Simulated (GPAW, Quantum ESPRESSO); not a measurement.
# The O K absorption edge of HfPbO₃ beside the emission into the same level

HfPbO₃ (space group Pm3̄m, No. 221); a = 4.155 Å. Nearest to the absorbing atom are two Hf at 2.08 Å. The O K edge was computed with LDA in GPAW, from dipole transitions into the empty bands. The core level stays filled, so the final states are those of the ground state. Each line is drawn as a Gaussian of 0.9 eV full width that widens to 3.5 eV at 25 eV.

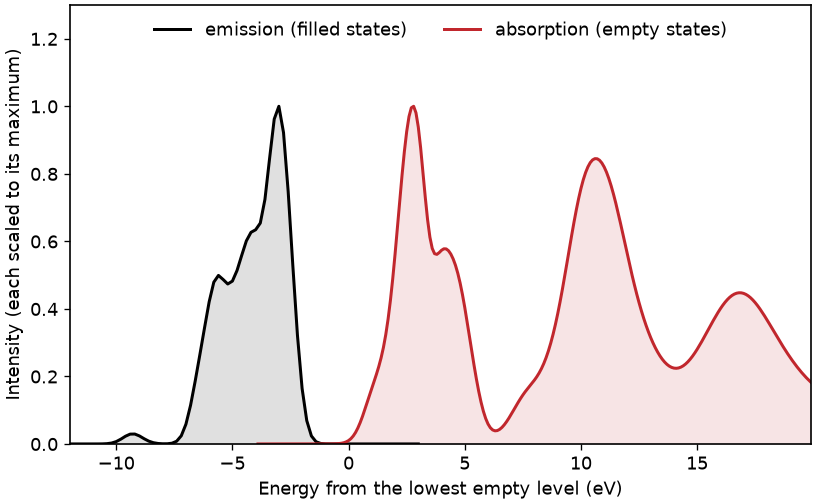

The emission is strongest 3.0 eV below the lowest empty level, the absorption 2.8 eV above it. Between them lies the band gap, 2.3 eV on the mesh used (too small, as usual with LDA). Both parts show the p character at the O atom: emission that of the filled bands, absorption that of the empty ones. Such bands belong to the neighbours as well. At the upper end the intensity may be too low, as the partial waves used there are incomplete. The missing core hole would change the absorption, in the first few eV most of all. The cell comes from a calculation, not from diffraction.

Run times and hardware (LDA, HfPbO3, 5 atoms), all on 4 MPI ranks of Arm Neoverse V1, shared host:

| program | run | k-mesh | cutoff | spectrum's k-mesh | empty bands | wall time |
| --- | --- | --- | --- | --- | --- | --- |
| Quantum ESPRESSO's pw.x | SCF | 7×7×7 | 50 Ry | – | – | 26 s |
| GPAW | core-level spectrum | 6×6×6 | 500 eV | 6×6×6 | 51 | – |

[This study's Quantum ESPRESSO runs used version 7.5.]
